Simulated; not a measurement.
# Al$_{3}$Ru$_{2}$: geometry relaxation (part 1 of 2)

System: Al$_{3}$Ru$_{2}$ (I4/mmm, 5 atoms in the cell).
Method: DFT PBE, scalar-relativistic, plane waves, PAW, no spin polarisation.

The structure derives from a Materials Project entry. It belongs to a series of runs on one base structure; here: relaxed under PBE. Figures and captions count atoms from 1; the log counts them from 0 in places.

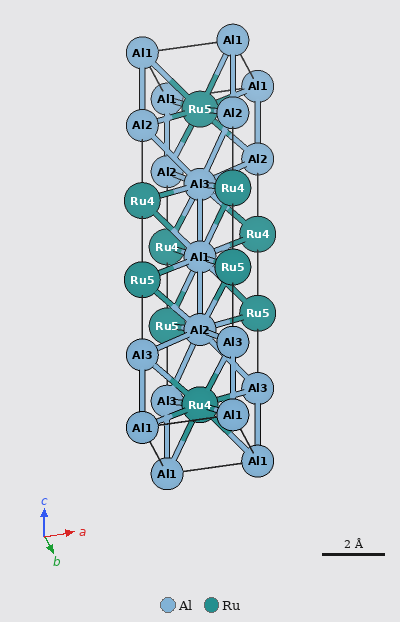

The input geometry (ball-and-stick view of the cell 2 times as large as that of the calculation, set on its symmetry axes, seen at an oblique angle; atoms are numbered from 1 in the order of the input). An atom can appear more than once, as a periodic image.

### Key numbers

```csv
quantity,value
outcome,converged
space group (tolerance 0.01 Å),I4/mmm (139)
electrons treated,41
free energy,−13373.3373 eV
Fermi energy,14.416 eV
gap on the k-point mesh,none (metallic)
pressure,0.00 GPa
final volume,69.13 Å³
largest force (length of the vector) at the end,under 0.001 eV/Å
final cell,"a = 7.519 Å, b = 7.519 Å, c = 7.519 Å, α = 156.21°, β = 156.21°, γ = 33.90°"
hardware,"2 threads of Arm Neoverse V1, 24 GiB of memory available, shared host"
wall time,2.3 min (CPU time 4.5 min)
peak memory,0.72 GiB
```

### Remarks

Results for this metal are sensitive to the k-point mesh.

### Input
```yaml
crystal:
  lattice:
    - [-1.5247516883, 1.5247516883, 7.0785687842]
    - [1.5247516883, -1.5247516883, 7.0785687842]
    - [1.5247516883, 1.5247516883, -7.0785687842]
  atoms:
    - { symbol: Al, position: [0.0, 0.0, 0.0] }
    - { symbol: Al, position: [0.8062073672, 0.8062073672, 0.0] }
    - { symbol: Al, position: [0.1937926328, 0.1937926328, 0.0] }
    - { symbol: Ru, position: [0.6055451018, 0.6055451018, 0.0] }
    - { symbol: Ru, position: [0.3944548982, 0.3944548982, 0.0] }
basis:
  ecutwfc: 420
kpoints:
  mp_grid: { grid: [16, 16, 16] }
hamiltonian:
  xc: pbe
scf:
  occupations: { method: fermi_dirac, width: 0.15 }
output:
  forces: true
  stress: true
  eigenvalues: true
relax:
  adjacent_minimum: "off"
  f_tol: 0.001
  max_steps: 60
  cell: { stress_tol: 0.01 }
```

Command:
```bash
dft run input.yaml --threads 2 --pin off --max-ram 6144MiB --backend cpu --events-out ev --progress --plain --runs-dir out
```

### Output
```
basis.fft_grid_basis auto: the FFT boxes are laid along the combinations [[1, 0, 1], [0, 1, 1], [0, 0, 1]] of the cell's own vectors, 3.050, 3.050 and 7.400 Å long. The dense box has 24×24×50 points. Along the cell's own vectors, as sized, it would have 50×50×50, 4.34 times as many. Of the 16 symmetry operations that the crystal satisfies within crystal.symmetry.tolerance (time reversal apart; of a slab, those that keep its plane) the dense box along the cell's own vectors carries 16, and the one as laid loses 12 of those. basis.fft_grid_basis: typed keeps the cell's own vectors: state it where this run's energies or levels are differenced outside the engine with another run's, or held beside a run that keeps those vectors.
Engine: dft, aarch64-unknown-linux-gnu
Pseudopotentials: kind: paw
Pseudopotential: Al, paw, valence charge 3, recommended cutoff 420 eV (normal), Al.paw
Pseudopotential: Ru, paw, valence charge 16, recommended cutoff 420 eV (normal), Ru.paw
Functional definition: PBE
  parameter kappa = 0.804
  parameter beta = 0.06672455060314922
  exchange = pbe_x(kappa = kappa, mu = beta*pi^2/3)
  correlation = pbe_c(beta = beta)
Crystal: 5 atoms, lattice volume = 65.827 Å³
Basis set: ecut = 420 eV, 1267 PW (Γ), FFT grids on a1+a3, a2+a3, a3, exchange–correlation on 48×48×100 points (8 copies of the dense FFT grid, shifted against one another)
Bands: 26, of which v1, the nominal top of the filled ones, is band 21 counted from 1 (20 counted from 0)
Symmetry: 16 space group operations
Space group: I4/mmm (ITA 139), of the structure as read, at distance tolerance 4.0e-5 Å
k-points: 349 of 4096
Non-local potential: Al, projectors of the file, l = 0: 2, l = 1: 2, l = 2: 1
Non-local potential: Ru, projectors of the file, l = 0: 3, l = 1: 2, l = 2: 2, l = 3: 1
PAW form: soft (Blöchl's): semilocal exchange-correlation on the pseudo side does not see the compensation charge
PAW one-centre angular grid: Al, 110 points (default); XC on 64 Gauss nodes
PAW one-centre angular grid: Ru, 590 points (default); XC on 64 Gauss nodes
Initial density: superposition of atomic densities (neutral atoms: chi_scale 0, normalization atom), corrected by the library's trained network
Initial wavefunctions: pseudopotential atomic-orbital guess
Functional: x = pbe(κ = 0.804, μ = 0.2195149727645171), c = pbe(β = 0.06672455060314922)
SCF iter   1: F=—  HF=-13373.243041 eV  |F-HF|=—  |Δ(HF+E_count)|=         —  Δρ=3.49e-3  dr2=2.73e-2  ethr=1.77e-3  ⟨swp⟩=6.3  Hψ=41796  notcnv=0
preconditioner: auto → Kerker (q_TF=auto, 2.521 Å⁻¹)  [metal: Δε(μ)=0.002 eV  Ē_g=6.801 eV  σ=0.150 eV  W_gap=0.00  n_scr=20 (ndim 8)  ℏωp=22.9 eV  f_vac=0.000  D(μ)=1.40/eV (n_scr^D=4)]
SCF iter   2: F=—  HF=-13373.240073 eV  |F-HF|=—  |Δ(HF+E_count)|=   2.97e-3  Δρ=2.01e-3  dr2=1.18e-2  ethr=6.67e-5  ⟨swp⟩=1.0  Hψ=11867  notcnv=0
SCF iter   3: F=—  HF=-13373.238173 eV  |F-HF|=—  |Δ(HF+E_count)|=   1.90e-3  Δρ=3.87e-4  dr2=1.89e-4  ethr=2.87e-5  ⟨swp⟩=2.0  Hψ=11979  notcnv=0
SCF iter   4: F=—  HF=-13373.238130 eV  |F-HF|=—  |Δ(HF+E_count)|=   4.32e-5  Δρ=1.42e-4  dr2=2.32e-5  ethr=4.62e-7  ⟨swp⟩=2.2  Hψ=14019  notcnv=0
SCF iter   5: F=—  HF=-13373.238090 eV  |F-HF|=—  |Δ(HF+E_count)|=   4.01e-5  Δρ=4.08e-5  dr2=1.63e-6  ethr=5.66e-8  ⟨swp⟩=2.2  Hψ=13547  notcnv=0
SCF iter   6: F=-13373.238090 eV  HF=-13373.238090 eV  |F-HF|=2.49e-8  |Δ(HF+E_count)|=   3.80e-7  Δρ=1.16e-5  dr2=4.98e-8  ethr=2.44e-10  ⟨swp⟩=3.6  Hψ=41704  notcnv=0
SCF 1 converged in 6 iterations: F = -13373.238090 eV  dr2 = 4.98e-8
  greatest PAW one-centre occupation: 0.998 electrons in one spin orbital (limit 2), on the Ru atom at site 4 (counted from 0), in its partial waves of l = 0
relax step   1: F+E_penalty+E_count = -13373.23808960 eV  Δ(F+E_penalty+E_count) = +0.000e0 eV  max|allowed force component| = 2.353e-1 eV/Å  Δτ_max = 0.0000 Å  P = +10.003 GPa  Ω = 65.827 Å³  (6 SCF iters, dr2 threshold 1.00e-7 eV, accepted)
Crystal: 5 atoms, lattice volume = 69.602 Å³
Basis set: ecut = 420 eV, 1381 PW (Γ), FFT grids on a1+a3, a2+a3, a3, exchange–correlation on 48×48×100 points (8 copies of the dense FFT grid, shifted against one another)
Initial density: handed on by an earlier stage of this run
Initial wavefunctions: those handed on with the density
iter 1 solved again at ethr=1.25e-4 eV; its pass at ethr=3.10e-3 eV (dr2=5.14e-2 eV) is discarded
SCF iter   1: F=—  HF=-13373.342459 eV  |F-HF|=—  |Δ(HF+E_count)|=         —  Δρ=6.95e-3  dr2=5.24e-2  ethr=1.25e-4  ⟨swp⟩=2.0  Hψ=45723  notcnv=0
preconditioner: auto → Kerker (q_TF=auto, 2.498 Å⁻¹)  [metal: Δε(μ)=0.011 eV  Ē_g=6.439 eV  σ=0.150 eV  W_gap=0.02  n_scr=20 (ndim 8)  ℏωp=22.3 eV  f_vac=0.000  D(μ)=1.46/eV (n_scr^D=4)]
SCF iter   2: F=—  HF=-13373.334023 eV  |F-HF|=—  |Δ(HF+E_count)|=   8.44e-3  Δρ=3.17e-3  dr2=1.01e-2  ethr=1.25e-4  ⟨swp⟩=1.0  Hψ=9074  notcnv=0
SCF iter   3: F=—  HF=-13373.332356 eV  |F-HF|=—  |Δ(HF+E_count)|=   1.67e-3  Δρ=6.07e-4  dr2=1.34e-4  ethr=2.46e-5  ⟨swp⟩=2.0  Hψ=11416  notcnv=0
SCF iter   4: F=—  HF=-13373.332333 eV  |F-HF|=—  |Δ(HF+E_count)|=   2.30e-5  Δρ=1.18e-4  dr2=1.29e-5  ethr=3.27e-7  ⟨swp⟩=2.7  Hψ=15877  notcnv=0
SCF iter   5: F=—  HF=-13373.332331 eV  |F-HF|=—  |Δ(HF+E_count)|=   2.07e-6  Δρ=2.34e-5  dr2=6.52e-7  ethr=3.14e-8  ⟨swp⟩=2.1  Hψ=12364  notcnv=0
SCF iter   6: F=-13373.332331 eV  HF=-13373.332331 eV  |F-HF|=2.20e-8  |Δ(HF+E_count)|=   1.05e-7  Δρ=4.14e-6  dr2=2.73e-8  ethr=1.22e-9  ⟨swp⟩=4.6  Hψ=31712  notcnv=0
SCF 2 converged in 6 iterations: F = -13373.332331 eV  dr2 = 2.73e-8
relax step   2: F+E_penalty+E_count = -13373.33233098 eV  Δ(F+E_penalty+E_count) = -9.424e-2 eV  max|allowed force component| = 1.336e-1 eV/Å  Δτ_max = 0.0123 Å  P = -1.107 GPa  Ω = 69.602 Å³  energy of the carried Pulay correction = -1.721e-3 eV  (6 SCF iters, dr2 threshold 5.00e-7 eV, accepted)
Crystal: 5 atoms, lattice volume = 69.170 Å³
iter 1 solved again at ethr=2.78e-6 eV; its pass at ethr=3.10e-3 eV (dr2=1.14e-3 eV) is discarded
SCF iter   1: F=—  HF=-13373.335859 eV  |F-HF|=—  |Δ(HF+E_count)|=         —  Δρ=1.47e-3  dr2=1.14e-3  ethr=2.78e-6  ⟨swp⟩=2.4  Hψ=43794  notcnv=0
preconditioner: auto → Kerker (q_TF=auto, 2.501 Å⁻¹)  [metal: Δε(μ)=0.003 eV  Ē_g=6.473 eV  σ=0.150 eV  W_gap=0.01  n_scr=20 (ndim 8)  ℏωp=22.3 eV  f_vac=0.000  D(μ)=1.53/eV (n_scr^D=4)]
SCF iter   2: F=—  HF=-13373.335675 eV  |F-HF|=—  |Δ(HF+E_count)|=   1.84e-4  Δρ=7.58e-4  dr2=3.49e-4  ethr=2.77e-6  ⟨swp⟩=1.0  Hψ=9074  notcnv=0
SCF iter   3: F=—  HF=-13373.335568 eV  |F-HF|=—  |Δ(HF+E_count)|=   1.07e-4  Δρ=1.31e-4  dr2=4.07e-5  ethr=8.50e-7  ⟨swp⟩=2.5  Hψ=12744  notcnv=0
SCF iter   4: F=—  HF=-13373.335560 eV  |F-HF|=—  |Δ(HF+E_count)|=   7.42e-6  Δρ=3.30e-5  dr2=1.55e-6  ethr=9.94e-8  ⟨swp⟩=2.3  Hψ=11978  notcnv=0
iter 5 did not close the SCF: its close was put off for the readings that it lacked (scf_convergence_deferred on its scf_iter line)
SCF iter   5: F=-13373.335560 eV  HF=-13373.335560 eV  |F-HF|=2.88e-8  |Δ(HF+E_count)|=   2.45e-7  Δρ=8.19e-6  dr2=4.54e-8  ethr=3.78e-9  ⟨swp⟩=2.3  Hψ=12618  notcnv=0
SCF iter   6: F=-13373.335560 eV  HF=-13373.335560 eV  |F-HF|=1.63e-9  |Δ(HF+E_count)|=   1.42e-8  Δρ=2.34e-6  dr2=2.86e-9  ethr=1.11e-10  ⟨swp⟩=1.5  Hψ=27251  notcnv=0
SCF 3 converged in 6 iterations: F = -13373.335560 eV  dr2 = 2.86e-9
relax step   3: F+E_penalty+E_count = -13373.33556010 eV  Δ(F+E_penalty+E_count) = -3.229e-3 eV  max|allowed force component| = 2.797e-2 eV/Å  Δτ_max = 0.0082 Å  P = -0.083 GPa  Ω = 69.170 Å³  energy of the carried Pulay correction = -1.529e-3 eV  (6 SCF iters, dr2 threshold 5.00e-7 eV, accepted)
Crystal: 5 atoms, lattice volume = 69.118 Å³
iter 1 solved again at ethr=9.62e-8 eV; its pass at ethr=3.10e-3 eV (dr2=3.94e-5 eV) is discarded
SCF iter   1: F=—  HF=-13373.335713 eV  |F-HF|=—  |Δ(HF+E_count)|=         —  Δρ=2.27e-4  dr2=3.89e-5  ethr=9.62e-8  ⟨swp⟩=2.1  Hψ=43550  notcnv=0
preconditioner: auto → Kerker (q_TF=auto, 2.501 Å⁻¹)  [metal: Δε(μ)=0.008 eV  Ē_g=6.476 eV  σ=0.150 eV  W_gap=0.01  n_scr=20 (ndim 8)  ℏωp=22.3 eV  f_vac=0.000  D(μ)=1.54/eV (n_scr^D=4)]
SCF iter   2: F=—  HF=-13373.335664 eV  |F-HF|=—  |Δ(HF+E_count)|=   4.89e-5  Δρ=1.11e-4  dr2=8.70e-6  ethr=9.48e-8  ⟨swp⟩=1.0  Hψ=9074  notcnv=0
SCF iter   3: F=—  HF=-13373.335662 eV  |F-HF|=—  |Δ(HF+E_count)|=   1.79e-6  Δρ=2.15e-5  dr2=5.62e-7  ethr=2.12e-8  ⟨swp⟩=2.3  Hψ=12215  notcnv=0
iter 4 did not close the SCF: its close was put off for the readings that it lacked (scf_convergence_deferred on its scf_iter line)
SCF iter   4: F=-13373.335662 eV  HF=-13373.335662 eV  |F-HF|=2.62e-8  |Δ(HF+E_count)|=   1.45e-7  Δρ=5.18e-6  dr2=3.29e-8  ethr=1.37e-9  ⟨swp⟩=2.2  Hψ=12601  notcnv=0
iter 5 did not close the SCF: its close was put off for the readings that it lacked (scf_convergence_deferred on its scf_iter line)
SCF iter   5: F=-13373.335662 eV  HF=-13373.335662 eV  |F-HF|=8.46e-10  |Δ(HF+E_count)|=   7.58e-9  Δρ=1.10e-6  dr2=1.14e-9  ethr=8.02e-11  ⟨swp⟩=2.2  Hψ=14092  notcnv=0
SCF iter   6: F=-13373.335662 eV  HF=-13373.335662 eV  |F-HF|=4.73e-11  |Δ(HF+E_count)|=  3.84e-10  Δρ=2.68e-7  dr2=6.83e-11  ethr=2.77e-12  ⟨swp⟩=1.3  Hψ=25438  notcnv=0
SCF 4 converged in 6 iterations: F = -13373.335662 eV  dr2 = 6.83e-11
relax step   4: F+E_penalty+E_count = -13373.33566182 eV  Δ(F+E_penalty+E_count) = -1.017e-4 eV  max|allowed force component| = 3.622e-3 eV/Å  Δτ_max = 0.0014 Å  P = +0.022 GPa  Ω = 69.118 Å³  energy of the carried Pulay correction = -1.505e-3 eV  (6 SCF iters, dr2 threshold 4.89e-8 eV, accepted)
Crystal: 5 atoms, lattice volume = 69.121 Å³
iter 1 solved again at ethr=7.33e-9 eV; its pass at ethr=3.10e-3 eV (dr2=3.01e-6 eV) is discarded
SCF iter   1: F=—  HF=-13373.335711 eV  |F-HF|=—  |Δ(HF+E_count)|=         —  Δρ=4.46e-5  dr2=3.39e-6  ethr=7.33e-9  ⟨swp⟩=2.0  Hψ=42887  notcnv=0
preconditioner: auto → Kerker (q_TF=auto, 2.501 Å⁻¹)  [metal: Δε(μ)=0.008 eV  Ē_g=6.476 eV  σ=0.150 eV  W_gap=0.01  n_scr=20 (ndim 8)  ℏωp=22.3 eV  f_vac=0.000  D(μ)=1.53/eV (n_scr^D=4)]
SCF iter   2: F=—  HF=-13373.335666 eV  |F-HF|=—  |Δ(HF+E_count)|=   4.46e-5  Δρ=2.38e-5  dr2=1.37e-6  ethr=7.33e-9  ⟨swp⟩=1.5  Hψ=10777  notcnv=0
SCF iter   3: F=—  HF=-13373.335666 eV  |F-HF|=—  |Δ(HF+E_count)|=   2.69e-7  Δρ=4.03e-6  dr2=3.49e-8  ethr=3.34e-9  ⟨swp⟩=2.0  Hψ=12566  notcnv=0
iter 4 did not close the SCF: its close was put off for the readings that it lacked (scf_convergence_deferred on its scf_iter line)
SCF iter   4: F=-13373.335666 eV  HF=-13373.335666 eV  |F-HF|=8.15e-10  |Δ(HF+E_count)|=   9.40e-9  Δρ=1.29e-6  dr2=1.31e-9  ethr=8.52e-11  ⟨swp⟩=2.2  Hψ=14522  notcnv=0
iter 5 did not close the SCF: its close was put off for the readings that it lacked (scf_convergence_deferred on its scf_iter line)
SCF iter   5: F=-13373.335666 eV  HF=-13373.335666 eV  |F-HF|=5.09e-11  |Δ(HF+E_count)|=  2.22e-10  Δρ=2.86e-7  dr2=7.68e-11  ethr=3.18e-12  ⟨swp⟩=2.0  Hψ=12724  notcnv=0
SCF iter   6: F=-13373.335666 eV  HF=-13373.335666 eV  |F-HF|=0.00e0  |Δ(HF+E_count)|=  9.09e-12  Δρ=7.44e-8  dr2=4.86e-12  ethr=1.00e-12  ⟨swp⟩=2.0  Hψ=22900  notcnv=0
SCF 5 converged in 6 iterations: F = -13373.335666 eV  dr2 = 4.86e-12
relax step   5: F+E_penalty+E_count = -13373.33566615 eV  Δ(F+E_penalty+E_count) = -4.327e-6 eV  max|allowed force component| = 2.161e-3 eV/Å  Δτ_max = 0.0002 Å  P = +0.008 GPa  Ω = 69.121 Å³  energy of the carried Pulay correction = -1.507e-3 eV  (6 SCF iters, dr2 threshold 5.44e-9 eV, accepted)
Crystal: 5 atoms, lattice volume = 69.123 Å³
iter 1 solved again at ethr=6.17e-9 eV; its pass at ethr=3.10e-3 eV (dr2=2.53e-6 eV) is discarded
SCF iter   1: F=—  HF=-13373.335711 eV  |F-HF|=—  |Δ(HF+E_count)|=         —  Δρ=3.63e-5  dr2=2.56e-6  ethr=6.17e-9  ⟨swp⟩=2.3  Hψ=42027  notcnv=0
preconditioner: auto → Kerker (q_TF=auto, 2.501 Å⁻¹)  [metal: Δε(μ)=0.008 eV  Ē_g=6.475 eV  σ=0.150 eV  W_gap=0.01  n_scr=20 (ndim 8)  ℏωp=22.3 eV  f_vac=0.000  D(μ)=1.53/eV (n_scr^D=4)]
SCF iter   2: F=—  HF=-13373.335666 eV  |F-HF|=—  |Δ(HF+E_count)|=   4.48e-5  Δρ=2.09e-5  dr2=1.22e-6  ethr=6.17e-9  ⟨swp⟩=1.1  Hψ=9107  notcnv=0
SCF iter   3: F=—  HF=-13373.335666 eV  |F-HF|=—  |Δ(HF+E_count)|=   1.98e-7  Δρ=4.15e-6  dr2=1.81e-8  ethr=2.98e-9  ⟨swp⟩=2.0  Hψ=11109  notcnv=0
SCF iter   4: F=—  HF=-13373.335666 eV  |F-HF|=—  |Δ(HF+E_count)|=   5.19e-9  Δρ=1.55e-6  dr2=2.65e-9  ethr=4.42e-11  ⟨swp⟩=2.3  Hψ=14708  notcnv=0
iter 5 did not close the SCF: its close was put off for the readings that it lacked (scf_convergence_deferred on its scf_iter line)
SCF iter   5: F=-13373.335666 eV  HF=-13373.335666 eV  |F-HF|=5.82e-11  |Δ(HF+E_count)|=  4.87e-10  Δρ=3.54e-7  dr2=9.94e-11  ethr=6.47e-12  ⟨swp⟩=2.1  Hψ=12513  notcnv=0
SCF iter   6: F=-13373.335666 eV  HF=-13373.335666 eV  |F-HF|=3.64e-12  |Δ(HF+E_count)|=  1.82e-11  Δρ=1.00e-7  dr2=7.11e-12  ethr=1.00e-12  ⟨swp⟩=2.1  Hψ=26827  notcnv=0
SCF 6 converged in 6 iterations: F = -13373.335666 eV  dr2 = 7.11e-12
relax step   6: F+E_penalty+E_count = -13373.33566625 eV  Δ(F+E_penalty+E_count) = -1.045e-7 eV  max|allowed force component| = 5.639e-4 eV/Å  Δτ_max = 0.0002 Å  P = +0.000 GPa  Ω = 69.123 Å³  energy of the carried Pulay correction = -1.508e-3 eV  (6 SCF iters, dr2 threshold 2.92e-10 eV, accepted)
Basis set: ecut = 420 eV, 1381 PW (Γ), FFT grids on a1+a3, a2+a3, a3, exchange–correlation on 48×48×108 points (8 copies of the dense FFT grid, shifted against one another)
Initial wavefunctions: pseudopotential atomic-orbital guess (no wavefunctions were taken with the density)
iter 1 solved again at ethr=1.03e-7 eV; its pass at ethr=3.10e-3 eV (dr2=4.23e-5 eV) is discarded
SCF iter   1: F=—  HF=-13373.337332 eV  |F-HF|=—  |Δ(HF+E_count)|=         —  Δρ=1.29e-4  dr2=9.67e-7  ethr=1.03e-7  ⟨swp⟩=3.0  Hψ=63656  notcnv=0
SCF iter   2: F=—  HF=-13373.337330 eV  |F-HF|=—  |Δ(HF+E_count)|=   2.08e-6  Δρ=6.61e-5  dr2=2.25e-7  ethr=2.36e-9  ⟨swp⟩=2.5  Hψ=16287  notcnv=0
SCF iter   3: F=—  HF=-13373.337333 eV  |F-HF|=—  |Δ(HF+E_count)|=   3.16e-6  Δρ=4.30e-6  dr2=2.84e-9  ethr=5.49e-10  ⟨swp⟩=3.0  Hψ=16220  notcnv=0
SCF iter   4: F=—  HF=-13373.337333 eV  |F-HF|=—  |Δ(HF+E_count)|=   8.97e-9  Δρ=4.05e-7  dr2=7.33e-11  ethr=6.93e-12  ⟨swp⟩=2.7  Hψ=15807  notcnv=0
SCF iter   5: F=—  HF=-13373.337333 eV  |F-HF|=—  |Δ(HF+E_count)|=  2.18e-11  Δρ=1.04e-7  dr2=1.34e-11  ethr=1.00e-12  ⟨swp⟩=1.1  Hψ=9134  notcnv=0
iter 6 did not close the SCF: its close was put off for the readings that it lacked (scf_convergence_deferred on its scf_iter line)
SCF iter   6: F=-13373.337333 eV  HF=-13373.337333 eV  |F-HF|=0.00e0  |Δ(HF+E_count)|=    0.00e0  Δρ=2.43e-8  dr2=1.19e-12  ethr=1.00e-12  ⟨swp⟩=1.0  Hψ=9074  notcnv=0
iter 7 did not close the SCF: its close was put off for the readings that it lacked (scf_convergence_deferred on its scf_iter line)
SCF iter   7: F=-13373.337333 eV  HF=-13373.337333 eV  |F-HF|=5.46e-12  |Δ(HF+E_count)|=  3.64e-12  Δρ=7.65e-9  dr2=6.15e-14  ethr=1.00e-12  ⟨swp⟩=1.0  Hψ=9074  notcnv=0
iter 8 did not close the SCF: its close was put off for the readings that it lacked (scf_convergence_deferred on its scf_iter line)
SCF iter   8: F=-13373.337333 eV  HF=-13373.337333 eV  |F-HF|=3.64e-12  |Δ(HF+E_count)|=  3.64e-12  Δρ=2.03e-9  dr2=3.33e-15  ethr=1.00e-12  ⟨swp⟩=1.0  Hψ=9074  notcnv=0
iter 9 did not close the SCF: its close was put off for the readings that it lacked (scf_convergence_deferred on its scf_iter line)
SCF iter   9: F=-13373.337333 eV  HF=-13373.337333 eV  |F-HF|=0.00e0  |Δ(HF+E_count)|=    0.00e0  Δρ=7.18e-10  dr2=1.14e-16  ethr=1.00e-12  ⟨swp⟩=1.0  Hψ=9074  notcnv=0
SCF iter  10: F=-13373.337333 eV  HF=-13373.337333 eV  |F-HF|=3.64e-12  |Δ(HF+E_count)|=    0.00e0  Δρ=2.44e-10  dr2=2.79e-17  ethr=1.00e-12  ⟨swp⟩=2.0  Hψ=21011  notcnv=0
SCF 7 converged in 10 iterations: F = -13373.337333 eV  dr2 = 2.79e-17
```
